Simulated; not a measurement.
# VRu: a test of stability by relaxation and further scans, part 2 of 3

Aim: for VRu, disturb the structure and relax it again.

DFT PBE, scalar-relativistic, plane waves, PAW. Earlier steps stand in the parts before.

## 11. Relaxing from there

The input, input.yaml:

```yaml
crystal:
  lattice:
    - [3.0046631268, 0.0, 0.0]
    - [0.0, 3.0046631268, 0.0]
    - [0.0, 0.0, 3.0049408399]
  atoms:
    - { symbol: V, position: [0.4707060059, 0.4355993221, 0.5280111656] }
    - { symbol: Ru, position: [0.0292939941, 0.0644006779, -0.0280111656] }
basis:
  ecutwfc: 420
kpoints:
  mp_grid: { grid: [12, 12, 12] }
hamiltonian:
  xc: pbe
scf:
  occupations: { method: gaussian, width: 0.15 }
output:
  forces: true
  stress: true
  eigenvalues: true
relax:
  adjacent_minimum: "off"
  f_tol: 0.01
  max_steps: 80
  cell: { stress_tol: 0.1 }
```

On the command line:

```console
> dft run input.yaml --threads 1 --pin off --max-ram 2560MiB --backend cpu --events-out ev --progress --plain --runs-dir out
```

The program printed:

```text
Warning: RAYON_NUM_THREADS=1 ignored (pool sized by the plan → 1); use --threads N
Engine: dft, aarch64-unknown-linux-gnu
Pseudopotentials: kind: paw
Pseudopotential: V, paw, valence charge 13, recommended cutoff 420 eV (normal), V.paw
Pseudopotential: Ru, paw, valence charge 16, recommended cutoff 420 eV (normal), Ru.paw
Functional definition: PBE
  parameter kappa = 0.804
  parameter beta = 0.06672455060314922
  exchange = pbe_x(kappa = kappa, mu = beta*pi^2/3)
  correlation = pbe_c(beta = beta)
Crystal: 2 atoms, lattice volume = 27.129 Å³
Basis set: ecut = 420 eV, 515 PW (Γ), exchange–correlation on 48×48×48 points (8 copies of the dense FFT grid, shifted against one another)
Bands: 19, of which v1, the nominal top of the filled ones, is band 15 counted from 1 (14 counted from 0)
Symmetry: 1 space group operations
Space group: P1 (ITA 1), of the structure as read, at distance tolerance 3.0e-5 Å
k-points: 868 of 1728 (time reversal used)
Non-local potential: V, projectors of the file, l = 0: 3, l = 1: 2, l = 2: 3, l = 3: 1
Non-local potential: Ru, projectors of the file, l = 0: 3, l = 1: 2, l = 2: 2, l = 3: 1
PAW form: soft (Blöchl's): semilocal exchange-correlation on the pseudo side does not see the compensation charge
PAW one-centre angular grid: V, 590 points (default); XC on 64 Gauss nodes
PAW one-centre angular grid: Ru, 590 points (default); XC on 64 Gauss nodes
Initial density: superposition of atomic densities (neutral atoms: chi_scale 0, normalization atom), corrected by the library's trained network
Initial wavefunctions: pseudopotential atomic-orbital guess
Functional: x = pbe(κ = 0.804, μ = 0.2195149727645171), c = pbe(β = 0.06672455060314922)
SCF iter   1: F=—  HF=-8791.085868 eV  |F-HF|=—  |Δ(HF+E_count)|=         —  Δρ=2.07e-2  dr2=1.69e-1  ethr=1.77e-3  ⟨swp⟩=4.9  Hψ=67097  notcnv=0
preconditioner: auto → none  [metal: Δε(μ)=0.001 eV  Ē_g=4.803 eV  σ=0.150 eV  W_gap=0.00  n_scr=6 (ndim 8)  ℏωp=25.7 eV  f_vac=0.000  D(μ)=2.32/eV (n_scr^D=26)  sad-step TF]
SCF iter   2: F=—  HF=-8791.080618 eV  |F-HF|=—  |Δ(HF+E_count)|=   5.25e-3  Δρ=1.63e-2  dr2=1.10e-1  ethr=5.81e-4  ⟨swp⟩=1.0  Hψ=23436  notcnv=0
SCF iter   3: F=—  HF=-8791.072043 eV  |F-HF|=—  |Δ(HF+E_count)|=   8.58e-3  Δρ=2.85e-3  dr2=2.05e-3  ethr=3.81e-4  ⟨swp⟩=1.0  Hψ=16496  notcnv=0
SCF iter   4: F=—  HF=-8791.071684 eV  |F-HF|=—  |Δ(HF+E_count)|=   3.59e-4  Δρ=1.13e-3  dr2=2.06e-4  ethr=7.07e-6  ⟨swp⟩=2.0  Hψ=27724  notcnv=0
SCF iter   5: F=—  HF=-8791.071641 eV  |F-HF|=—  |Δ(HF+E_count)|=   4.26e-5  Δρ=2.32e-4  dr2=4.63e-6  ethr=7.12e-7  ⟨swp⟩=2.0  Hψ=24072  notcnv=0
SCF iter   6: F=—  HF=-8791.071635 eV  |F-HF|=—  |Δ(HF+E_count)|=   6.42e-6  Δρ=3.04e-5  dr2=9.64e-8  ethr=3.45e-10  ⟨swp⟩=3.1  Hψ=74927  notcnv=0
SCF iter   7: F=-8791.071635 eV  HF=-8791.071635 eV  |F-HF|=5.32e-9  |Δ(HF+E_count)|=  4.24e-10  Δρ=7.82e-6  dr2=9.10e-9  ethr=3.32e-10  ⟨swp⟩=3.0  Hψ=57065  notcnv=0
SCF 1 converged in 7 iterations: F = -8791.071635 eV  dr2 = 9.10e-9
relax step   1: F+E_penalty+E_count = -8791.07163505 eV  Δ(F+E_penalty+E_count) = +0.000e0 eV  max|allowed force component| = 2.408e0 eV/Å  Δτ_max = 0.0000 Å  P = +16.143 GPa  Ω = 27.129 Å³  (7 SCF iters, dr2 threshold 1.00e-7 eV, accepted)
Crystal: 2 atoms, lattice volume = 27.270 Å³
Initial density: handed on by an earlier stage of this run
Initial wavefunctions: those handed on with the density
iter 1 solved again at ethr=2.72e-4 eV; its pass at ethr=3.10e-3 eV (dr2=7.88e-2 eV) is discarded
SCF iter   1: F=—  HF=-8791.433726 eV  |F-HF|=—  |Δ(HF+E_count)|=         —  Δρ=2.50e-2  dr2=7.94e-2  ethr=2.72e-4  ⟨swp⟩=1.0  Hψ=88041  notcnv=0
preconditioner: auto → none  [metal: Δε(μ)=0.001 eV  Ē_g=4.668 eV  σ=0.150 eV  W_gap=0.01  n_scr=6 (ndim 8)  ℏωp=25.6 eV  f_vac=0.000  D(μ)=2.66/eV (n_scr^D=30)]
SCF iter   2: F=—  HF=-8791.422052 eV  |F-HF|=—  |Δ(HF+E_count)|=   1.17e-2  Δρ=1.10e-2  dr2=1.33e-2  ethr=2.72e-4  ⟨swp⟩=2.0  Hψ=25441  notcnv=0
SCF iter   3: F=—  HF=-8791.422629 eV  |F-HF|=—  |Δ(HF+E_count)|=   5.77e-4  Δρ=3.38e-3  dr2=1.04e-3  ethr=4.58e-5  ⟨swp⟩=1.0  Hψ=16495  notcnv=0
SCF iter   4: F=—  HF=-8791.422705 eV  |F-HF|=—  |Δ(HF+E_count)|=   7.61e-5  Δρ=4.18e-4  dr2=2.10e-5  ethr=3.57e-6  ⟨swp⟩=2.1  Hψ=22067  notcnv=0
SCF iter   5: F=—  HF=-8791.422705 eV  |F-HF|=—  |Δ(HF+E_count)|=   7.80e-9  Δρ=7.51e-5  dr2=7.98e-7  ethr=7.23e-8  ⟨swp⟩=2.5  Hψ=29137  notcnv=0
SCF iter   6: F=-8791.422705 eV  HF=-8791.422706 eV  |F-HF|=4.19e-8  |Δ(HF+E_count)|=   4.58e-8  Δρ=1.83e-5  dr2=6.16e-8  ethr=6.90e-10  ⟨swp⟩=5.0  Hψ=72283  notcnv=0
SCF 2 converged in 6 iterations: F = -8791.422705 eV  dr2 = 6.16e-8
relax step   2: F+E_penalty+E_count = -8791.42270546 eV  Δ(F+E_penalty+E_count) = -3.511e-1 eV  max|allowed force component| = 9.769e-1 eV/Å  Δτ_max = 0.0939 Å  P = +4.489 GPa  Ω = 27.270 Å³  energy of the carried Pulay correction = -8.642e-5 eV  (6 SCF iters, dr2 threshold 2.00e-7 eV, accepted)
Crystal: 2 atoms, lattice volume = 27.099 Å³
Basis set: ecut = 420 eV, 503 PW (Γ), exchange–correlation on 48×48×48 points (8 copies of the dense FFT grid, shifted against one another)
iter 1 solved again at ethr=3.85e-4 eV; its pass at ethr=3.10e-3 eV (dr2=1.12e-1 eV) is discarded
SCF iter   1: F=—  HF=-8791.567769 eV  |F-HF|=—  |Δ(HF+E_count)|=         —  Δρ=3.18e-2  dr2=1.12e-1  ethr=3.85e-4  ⟨swp⟩=1.0  Hψ=86188  notcnv=0
preconditioner: auto → none  [metal: Δε(μ)=0.001 eV  Ē_g=4.542 eV  σ=0.150 eV  W_gap=0.00  n_scr=6 (ndim 8)  ℏωp=25.7 eV  f_vac=0.000  D(μ)=3.33/eV (n_scr^D=52)]
SCF iter   2: F=—  HF=-8791.550187 eV  |F-HF|=—  |Δ(HF+E_count)|=   1.76e-2  Δρ=1.45e-2  dr2=1.41e-2  ethr=3.85e-4  ⟨swp⟩=2.0  Hψ=25397  notcnv=0
SCF iter   3: F=—  HF=-8791.551299 eV  |F-HF|=—  |Δ(HF+E_count)|=   1.11e-3  Δρ=4.01e-3  dr2=1.31e-3  ethr=4.88e-5  ⟨swp⟩=2.1  Hψ=27337  notcnv=0
SCF iter   4: F=—  HF=-8791.551371 eV  |F-HF|=—  |Δ(HF+E_count)|=   7.29e-5  Δρ=6.17e-4  dr2=2.95e-5  ethr=4.51e-6  ⟨swp⟩=2.0  Hψ=22263  notcnv=0
SCF iter   5: F=—  HF=-8791.551389 eV  |F-HF|=—  |Δ(HF+E_count)|=   1.76e-5  Δρ=8.36e-5  dr2=7.58e-7  ethr=1.02e-7  ⟨swp⟩=2.7  Hψ=29055  notcnv=0
SCF iter   6: F=-8791.551389 eV  HF=-8791.551389 eV  |F-HF|=3.44e-8  |Δ(HF+E_count)|=   1.22e-7  Δρ=2.25e-5  dr2=7.08e-8  ethr=6.90e-10  ⟨swp⟩=5.1  Hψ=72412  notcnv=0
SCF 3 converged in 6 iterations: F = -8791.551389 eV  dr2 = 7.08e-8
relax step   3: F+E_penalty+E_count = -8791.55138914 eV  Δ(F+E_penalty+E_count) = -1.287e-1 eV  max|allowed force component| = 8.315e-3 eV/Å  Δτ_max = 0.1331 Å  P = +0.639 GPa  Ω = 27.099 Å³  energy of the carried Pulay correction = +1.839e-5 eV  (6 SCF iters, dr2 threshold 2.00e-7 eV, accepted)
Crystal: 2 atoms, lattice volume = 27.376 Å³
iter 1 solved again at ethr=2.58e-5 eV; its pass at ethr=3.10e-3 eV (dr2=7.47e-3 eV) is discarded
SCF iter   1: F=—  HF=-8791.564110 eV  |F-HF|=—  |Δ(HF+E_count)|=         —  Δρ=6.56e-3  dr2=7.61e-3  ethr=2.58e-5  ⟨swp⟩=1.2  Hψ=85162  notcnv=0
preconditioner: auto → none  [metal: Δε(μ)=0.001 eV  Ē_g=4.460 eV  σ=0.150 eV  W_gap=0.00  n_scr=6 (ndim 8)  ℏωp=25.6 eV  f_vac=0.000  D(μ)=3.38/eV (n_scr^D=56)]
SCF iter   2: F=—  HF=-8791.563401 eV  |F-HF|=—  |Δ(HF+E_count)|=   7.09e-4  Δρ=2.90e-3  dr2=1.34e-3  ethr=2.58e-5  ⟨swp⟩=1.0  Hψ=16492  notcnv=0
SCF iter   3: F=—  HF=-8791.563363 eV  |F-HF|=—  |Δ(HF+E_count)|=   3.85e-5  Δρ=5.79e-4  dr2=7.53e-5  ethr=4.62e-6  ⟨swp⟩=1.1  Hψ=16569  notcnv=0
SCF iter   4: F=—  HF=-8791.563365 eV  |F-HF|=—  |Δ(HF+E_count)|=   2.10e-6  Δρ=9.78e-5  dr2=1.52e-6  ethr=2.60e-7  ⟨swp⟩=2.3  Hψ=25740  notcnv=0
iter 5 did not close the SCF: its close was put off for the readings that it lacked (scf_convergence_deferred on its scf_iter line)
SCF iter   5: F=-8791.563364 eV  HF=-8791.563364 eV  |F-HF|=5.09e-8  |Δ(HF+E_count)|=   2.89e-7  Δρ=2.75e-5  dr2=1.08e-7  ethr=5.24e-9  ⟨swp⟩=2.1  Hψ=25839  notcnv=0
SCF iter   6: F=-8791.563364 eV  HF=-8791.563364 eV  |F-HF|=8.06e-10  |Δ(HF+E_count)|=   7.22e-9  Δρ=5.33e-6  dr2=2.29e-9  ethr=3.73e-10  ⟨swp⟩=3.0  Hψ=60779  notcnv=0
SCF 4 converged in 6 iterations: F = -8791.563364 eV  dr2 = 2.29e-9
relax step   4: F+E_penalty+E_count = -8791.56336432 eV  Δ(F+E_penalty+E_count) = -1.198e-2 eV  max|allowed force component| = 1.368e-3 eV/Å  Δτ_max = 0.0084 Å  P = -2.127 GPa  Ω = 27.376 Å³  energy of the carried Pulay correction = -1.512e-4 eV  (6 SCF iters, dr2 threshold 2.00e-7 eV, accepted)
Crystal: 2 atoms, lattice volume = 27.162 Å³
iter 1 solved again at ethr=1.80e-5 eV; its pass at ethr=3.10e-3 eV (dr2=5.22e-3 eV) is discarded
SCF iter   1: F=—  HF=-8791.566088 eV  |F-HF|=—  |Δ(HF+E_count)|=         —  Δρ=3.88e-3  dr2=4.68e-3  ethr=1.80e-5  ⟨swp⟩=2.0  Hψ=83598  notcnv=0
preconditioner: auto → none  [metal: Δε(μ)=0.001 eV  Ē_g=4.491 eV  σ=0.150 eV  W_gap=0.00  n_scr=6 (ndim 8)  ℏωp=25.7 eV  f_vac=0.000  D(μ)=3.27/eV (n_scr^D=40)]
SCF iter   2: F=—  HF=-8791.565762 eV  |F-HF|=—  |Δ(HF+E_count)|=   3.26e-4  Δρ=1.74e-3  dr2=8.62e-4  ethr=1.61e-5  ⟨swp⟩=1.0  Hψ=16492  notcnv=0
SCF iter   3: F=—  HF=-8791.565710 eV  |F-HF|=—  |Δ(HF+E_count)|=   5.27e-5  Δρ=4.56e-4  dr2=7.14e-5  ethr=2.97e-6  ⟨swp⟩=1.3  Hψ=16815  notcnv=0
SCF iter   4: F=—  HF=-8791.565708 eV  |F-HF|=—  |Δ(HF+E_count)|=   1.48e-6  Δρ=7.09e-5  dr2=7.05e-7  ethr=2.46e-7  ⟨swp⟩=2.1  Hψ=22736  notcnv=0
iter 5 did not close the SCF: its close was put off for the readings that it lacked (scf_convergence_deferred on its scf_iter line)
SCF iter   5: F=-8791.565708 eV  HF=-8791.565708 eV  |F-HF|=9.44e-10  |Δ(HF+E_count)|=   1.79e-7  Δρ=1.77e-5  dr2=2.28e-8  ethr=2.43e-9  ⟨swp⟩=2.0  Hψ=28590  notcnv=0
SCF iter   6: F=-8791.565708 eV  HF=-8791.565708 eV  |F-HF|=1.99e-9  |Δ(HF+E_count)|=   4.23e-9  Δρ=3.59e-6  dr2=2.65e-9  ethr=7.88e-11  ⟨swp⟩=2.0  Hψ=51784  notcnv=0
SCF 5 converged in 6 iterations: F = -8791.565708 eV  dr2 = 2.65e-9
relax step   5: F+E_penalty+E_count = -8791.56570805 eV  Δ(F+E_penalty+E_count) = -2.344e-3 eV  max|allowed force component| = 3.575e-4 eV/Å  Δτ_max = 0.0020 Å  P = -0.233 GPa  Ω = 27.162 Å³  energy of the carried Pulay correction = -2.076e-5 eV  (6 SCF iters, dr2 threshold 2.00e-7 eV, accepted)
Crystal: 2 atoms, lattice volume = 27.136 Å³
iter 1 solved again at ethr=3.27e-7 eV; its pass at ethr=3.10e-3 eV (dr2=9.49e-5 eV) is discarded
SCF iter   1: F=—  HF=-8791.565826 eV  |F-HF|=—  |Δ(HF+E_count)|=         —  Δρ=6.74e-4  dr2=8.76e-5  ethr=3.27e-7  ⟨swp⟩=2.2  Hψ=82836  notcnv=0
preconditioner: auto → none  [metal: Δε(μ)=0.001 eV  Ē_g=4.500 eV  σ=0.150 eV  W_gap=0.00  n_scr=6 (ndim 8)  ℏωp=25.7 eV  f_vac=0.000  D(μ)=3.28/eV (n_scr^D=48)]
SCF iter   2: F=—  HF=-8791.565829 eV  |F-HF|=—  |Δ(HF+E_count)|=   3.03e-6  Δρ=3.03e-4  dr2=1.59e-5  ethr=3.02e-7  ⟨swp⟩=1.0  Hψ=16497  notcnv=0
SCF iter   3: F=—  HF=-8791.565828 eV  |F-HF|=—  |Δ(HF+E_count)|=   5.14e-7  Δρ=8.27e-5  dr2=1.88e-6  ethr=5.49e-8  ⟨swp⟩=2.4  Hψ=24092  notcnv=0
iter 4 did not close the SCF: its close was put off for the readings that it lacked (scf_convergence_deferred on its scf_iter line)
SCF iter   4: F=-8791.565828 eV  HF=-8791.565828 eV  |F-HF|=4.73e-9  |Δ(HF+E_count)|=   3.47e-7  Δρ=9.72e-6  dr2=1.13e-8  ethr=6.49e-9  ⟨swp⟩=2.1  Hψ=25275  notcnv=0
iter 5 did not close the SCF: its close was put off for the readings that it lacked (scf_convergence_deferred on its scf_iter line)
SCF iter   5: F=-8791.565828 eV  HF=-8791.565828 eV  |F-HF|=1.13e-10  |Δ(HF+E_count)|=   1.14e-9  Δρ=3.09e-6  dr2=8.47e-10  ethr=3.89e-11  ⟨swp⟩=2.2  Hψ=27912  notcnv=0
SCF iter   6: F=-8791.565828 eV  HF=-8791.565828 eV  |F-HF|=2.55e-11  |Δ(HF+E_count)|=  1.20e-10  Δρ=5.15e-7  dr2=3.78e-11  ethr=2.92e-12  ⟨swp⟩=1.0  Hψ=37167  notcnv=0
SCF 6 converged in 6 iterations: F = -8791.565828 eV  dr2 = 3.78e-11
relax step   6: F+E_penalty+E_count = -8791.56582771 eV  Δ(F+E_penalty+E_count) = -1.197e-4 eV  max|allowed force component| = 3.581e-4 eV/Å  Δτ_max = 0.0002 Å  P = +0.005 GPa  Ω = 27.136 Å³  energy of the carried Pulay correction = -4.625e-6 eV  (6 SCF iters, dr2 threshold 2.00e-7 eV, accepted)
Initial wavefunctions: pseudopotential atomic-orbital guess (no wavefunctions were taken with the density)
iter 1 solved again at ethr=4.15e-9 eV; its pass at ethr=3.10e-3 eV (dr2=1.20e-6 eV) is discarded
SCF iter   1: F=—  HF=-8791.565819 eV  |F-HF|=—  |Δ(HF+E_count)|=         —  Δρ=8.44e-7  dr2=1.71e-10  ethr=4.15e-9  ⟨swp⟩=3.0  Hψ=117056  notcnv=0
preconditioner: auto → none  [metal: Δε(μ)=0.001 eV  Ē_g=4.501 eV  σ=0.150 eV  W_gap=0.00  n_scr=6 (ndim 8)  ℏωp=25.7 eV  f_vac=0.000  D(μ)=3.28/eV (n_scr^D=56)]
iter 2 did not close the SCF: its close was put off for the readings that it lacked (scf_convergence_deferred on its scf_iter line)
SCF iter   2: F=-8791.565828 eV  HF=-8791.565828 eV  |F-HF|=3.64e-11  |Δ(HF+E_count)|=   8.92e-6  Δρ=3.72e-7  dr2=4.40e-11  ethr=1.00e-12  ⟨swp⟩=3.0  Hψ=38669  notcnv=0
iter 3 did not close the SCF: its close was put off for the readings that it lacked (scf_convergence_deferred on its scf_iter line)
SCF iter   3: F=-8791.565828 eV  HF=-8791.565828 eV  |F-HF|=1.09e-11  |Δ(HF+E_count)|=  7.28e-12  Δρ=2.29e-7  dr2=1.59e-11  ethr=1.00e-12  ⟨swp⟩=1.0  Hψ=16492  notcnv=0
iter 4 did not close the SCF: its close was put off for the readings that it lacked (scf_convergence_deferred on its scf_iter line)
SCF iter   4: F=-8791.565828 eV  HF=-8791.565828 eV  |F-HF|=1.82e-12  |Δ(HF+E_count)|=  1.82e-12  Δρ=8.60e-8  dr2=2.71e-12  ethr=1.00e-12  ⟨swp⟩=1.0  Hψ=16492  notcnv=0
iter 5 did not close the SCF: its close was put off for the readings that it lacked (scf_convergence_deferred on its scf_iter line)
SCF iter   5: F=-8791.565828 eV  HF=-8791.565828 eV  |F-HF|=1.82e-12  |Δ(HF+E_count)|=  1.82e-12  Δρ=1.16e-8  dr2=5.31e-14  ethr=1.00e-12  ⟨swp⟩=1.0  Hψ=16492  notcnv=0
SCF iter   6: F=-8791.565828 eV  HF=-8791.565828 eV  |F-HF|=1.82e-12  |Δ(HF+E_count)|=  1.82e-12  Δρ=2.92e-9  dr2=1.23e-15  ethr=1.00e-12  ⟨swp⟩=2.0  Hψ=37541  notcnv=0
SCF 7 converged in 6 iterations: F = -8791.565828 eV  dr2 = 1.23e-15
relax step   7: F+E_penalty+E_count = -8791.56582791 eV  Δ(F+E_penalty+E_count) = -2.008e-7 eV  max|allowed force component| = 3.585e-4 eV/Å  Δτ_max = 0.0000 Å  P = -0.004 GPa  Ω = 27.136 Å³  stress off target by 2.70e-2 GPa  SCF on the basis re-selected at this cell (its energy is not comparable with the rows above)  (6 SCF iters)
basis re-selected at this cell: Δ(F+E_penalty+E_count) = -2.008e-7 eV, ΔP = -0.009 GPa vs the last step (what re-selecting the basis moved, of the pressure what is left beyond the Pulay correction that the steps carried, after the strain that the cell walked since its last selection, with what the two solves' SCF thresholds leave and, on support functions, any second-order correction that the steps lacked; it is no measure of the basis error at this ecutwfc). This SCF's stress stands 2.70e-2 GPa from its target on what of the cell is left free (relax.cell.stress_tol is 1.00e-1 GPa) and its largest allowed force component is 3.58e-4 eV/Å (relax.f_tol is 1.00e-2 eV/Å): within both
SCF converged after 6 iterations
Free energy (F): -8791.565828 eV
Harris-Foulkes:  -8791.565828 eV  (|F-HF|=1.82e-12)
Internal energy: -8791.528917 eV  (E = F + TS)
E sigma→0 (E₀):  -8791.547372 eV
Entropy (-TS):   -0.036911 eV (-18.456 meV/atom)
Fermi energy:    20.662769 eV
--- Per-component energies (eV) ---
  E_band       = -211.100670
  E_kinetic    = 850.160619
  E_local      = -2176.539851  (includes V_loc(G=0)·N_el)
  E_nonlocal   = 296.142141
  E_hartree    = 821.062945
  E_xc         = -321.365348
  E_vxc        = -405.075029  (∫ρ·V_xc dr)
  E_paw        = -4572.572957  (= ΣΔE_a)
  E_vpaw       = -417.914527  (= ΣTr[D̂ρ^β])
  E_aug_tail   = 0.000086  (compensation charges beyond the density's cutoff)
  E_ewald      = -3688.416552
  E_smearing   = -0.036911  (= −TS)
  E_closure    = 0.000000  (closes the sum)
  Σ components = -8791.565828   (vs F -8791.565828, Δ=0.00e0)
--- Forces (eV/Å), atoms counted from 1 ---
  atom   1  V     -0.00013196    -0.00035846     0.00010747
  atom   2  Ru     0.00013196     0.00035846    -0.00010747
  max |Σ_I F_I| component: 3.14e-9 eV/Å
--- Stress (GPa, compression-positive) ---
        0.006546      -0.003267       0.000912
       -0.003267      -0.026371       0.003000
        0.000912       0.003000       0.008227
  P = ⅓ Tr σ = -0.0039 GPa (-0.039 kbar)
--- Band table (eV; the first three rows and the last of 868) ---
  k-point 0: bands = ["-52.6043", "-44.1937", "-22.5366", "-22.5359", "-22.5359", "-17.9280", "-17.9277", "-17.9277", "12.6783", "15.0162", "15.0169", "18.5524", "18.5526", "18.5554", "21.2822", "21.2853", "22.8320", "22.8328", "22.8328"]
  k-point 1: bands = ["-52.6032", "-44.1931", "-22.5469", "-22.5342", "-22.5336", "-17.9407", "-17.9292", "-17.9289", "12.8262", "15.0880", "15.1252", "18.5328", "18.5356", "18.6048", "21.1590", "21.3291", "22.5943", "22.5947", "22.7560"]
  k-point 2: bands = ["-52.6003", "-44.1913", "-22.5769", "-22.5279", "-22.5272", "-17.9762", "-17.9325", "-17.9322", "13.2521", "15.2985", "15.4306", "18.4835", "18.4863", "18.7582", "20.8026", "21.4593", "22.0267", "22.0273", "22.5367"]
  k-point 867: bands = ["-52.5596", "-44.1527", "-22.6672", "-22.6672", "-22.6671", "-18.0906", "-18.0906", "-18.0904", "16.4378", "16.4391", "16.4392", "18.4977", "18.4991", "18.4992", "20.9168", "20.9192", "22.2213", "22.2226", "30.0410"]
--- Relaxed structure (6 steps of the walk, 6 accepted, 1 SCFs on fresh bases) ---
  F+E_penalty+E_count = -8791.56582791 eV   max|allowed force component| = 3.585e-4 eV/Å   (the final SCF, on the basis selected at the relaxed cell)
  cell:  # Å, volume = 27.1361 Å³
    - [3.0047474677147936, 4.7890857802789816e-5, -1.3347501896287034e-5]
    - [4.7890857802789816e-5, 3.005651863732621, -4.395687161075998e-5]
    - [-1.334873557073653e-5, -4.39609344286421e-5, 3.0047014324817507]
  atoms:
    - { symbol: V, position: [0.500045721501524, 0.5001261895120634, 0.49996278824344575] }
    - { symbol: Ru, position: [-4.5721501523875894e-5, -0.00012618951206332286, 3.7211756554438644e-5] }
```

Wall time 6.1 min (1 thread of Arm Neoverse V2, shared host); peak memory 0.77 GiB.

The steps of the relaxation:

```
step  E - E(step 1) (eV/cell)  largest force component (eV/Å)  pressure (GPa)  volume (Å³)
   1                   0.0000                          2.4082           16.14        27.13
   2                  -0.3511                          0.9769            4.49        27.27
   3                  -0.4798                          0.0083            0.64        27.10
   4                  -0.4917                          0.0014           -2.13        27.38
   5                  -0.4941                          0.0004           -0.23        27.16
   6                  -0.4942                          0.0004            0.01        27.14
   7                  -0.4942                          0.0004            0.00        27.14
```

Step 1 is the start. Step 7 repeats the geometry before it on a plane-wave basis chosen anew for that cell, so its energy need not be comparable with the rows above.

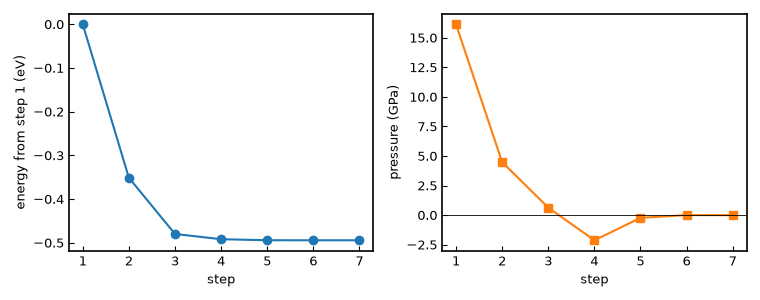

Energy and pressure along the relaxation.

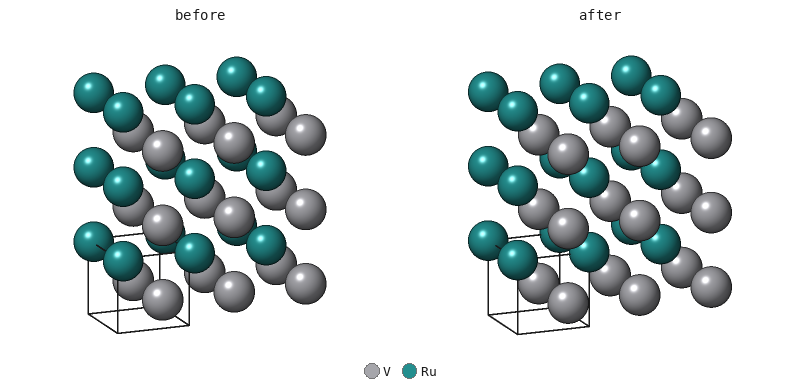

The structure before (left) and after (right) the relaxation, drawn at the same scale.

|  | before | after | change |
| --- | --- | --- | --- |
| a (Å) | 3.005 | 3.005 | 0.0 % |
| b (Å) | 3.005 | 3.006 | 0.0 % |
| c (Å) | 3.005 | 3.005 | 0.0 % |
| volume (Å³/atom) | 13.56 | 13.57 | 0.0 % |
| shortest distance (Å) | 2.187 | 2.602 | +19.0 % |
| space group (0.01 Å) | P1 | Pm-3m | changed |

(Part 2 of 3 ends here.)
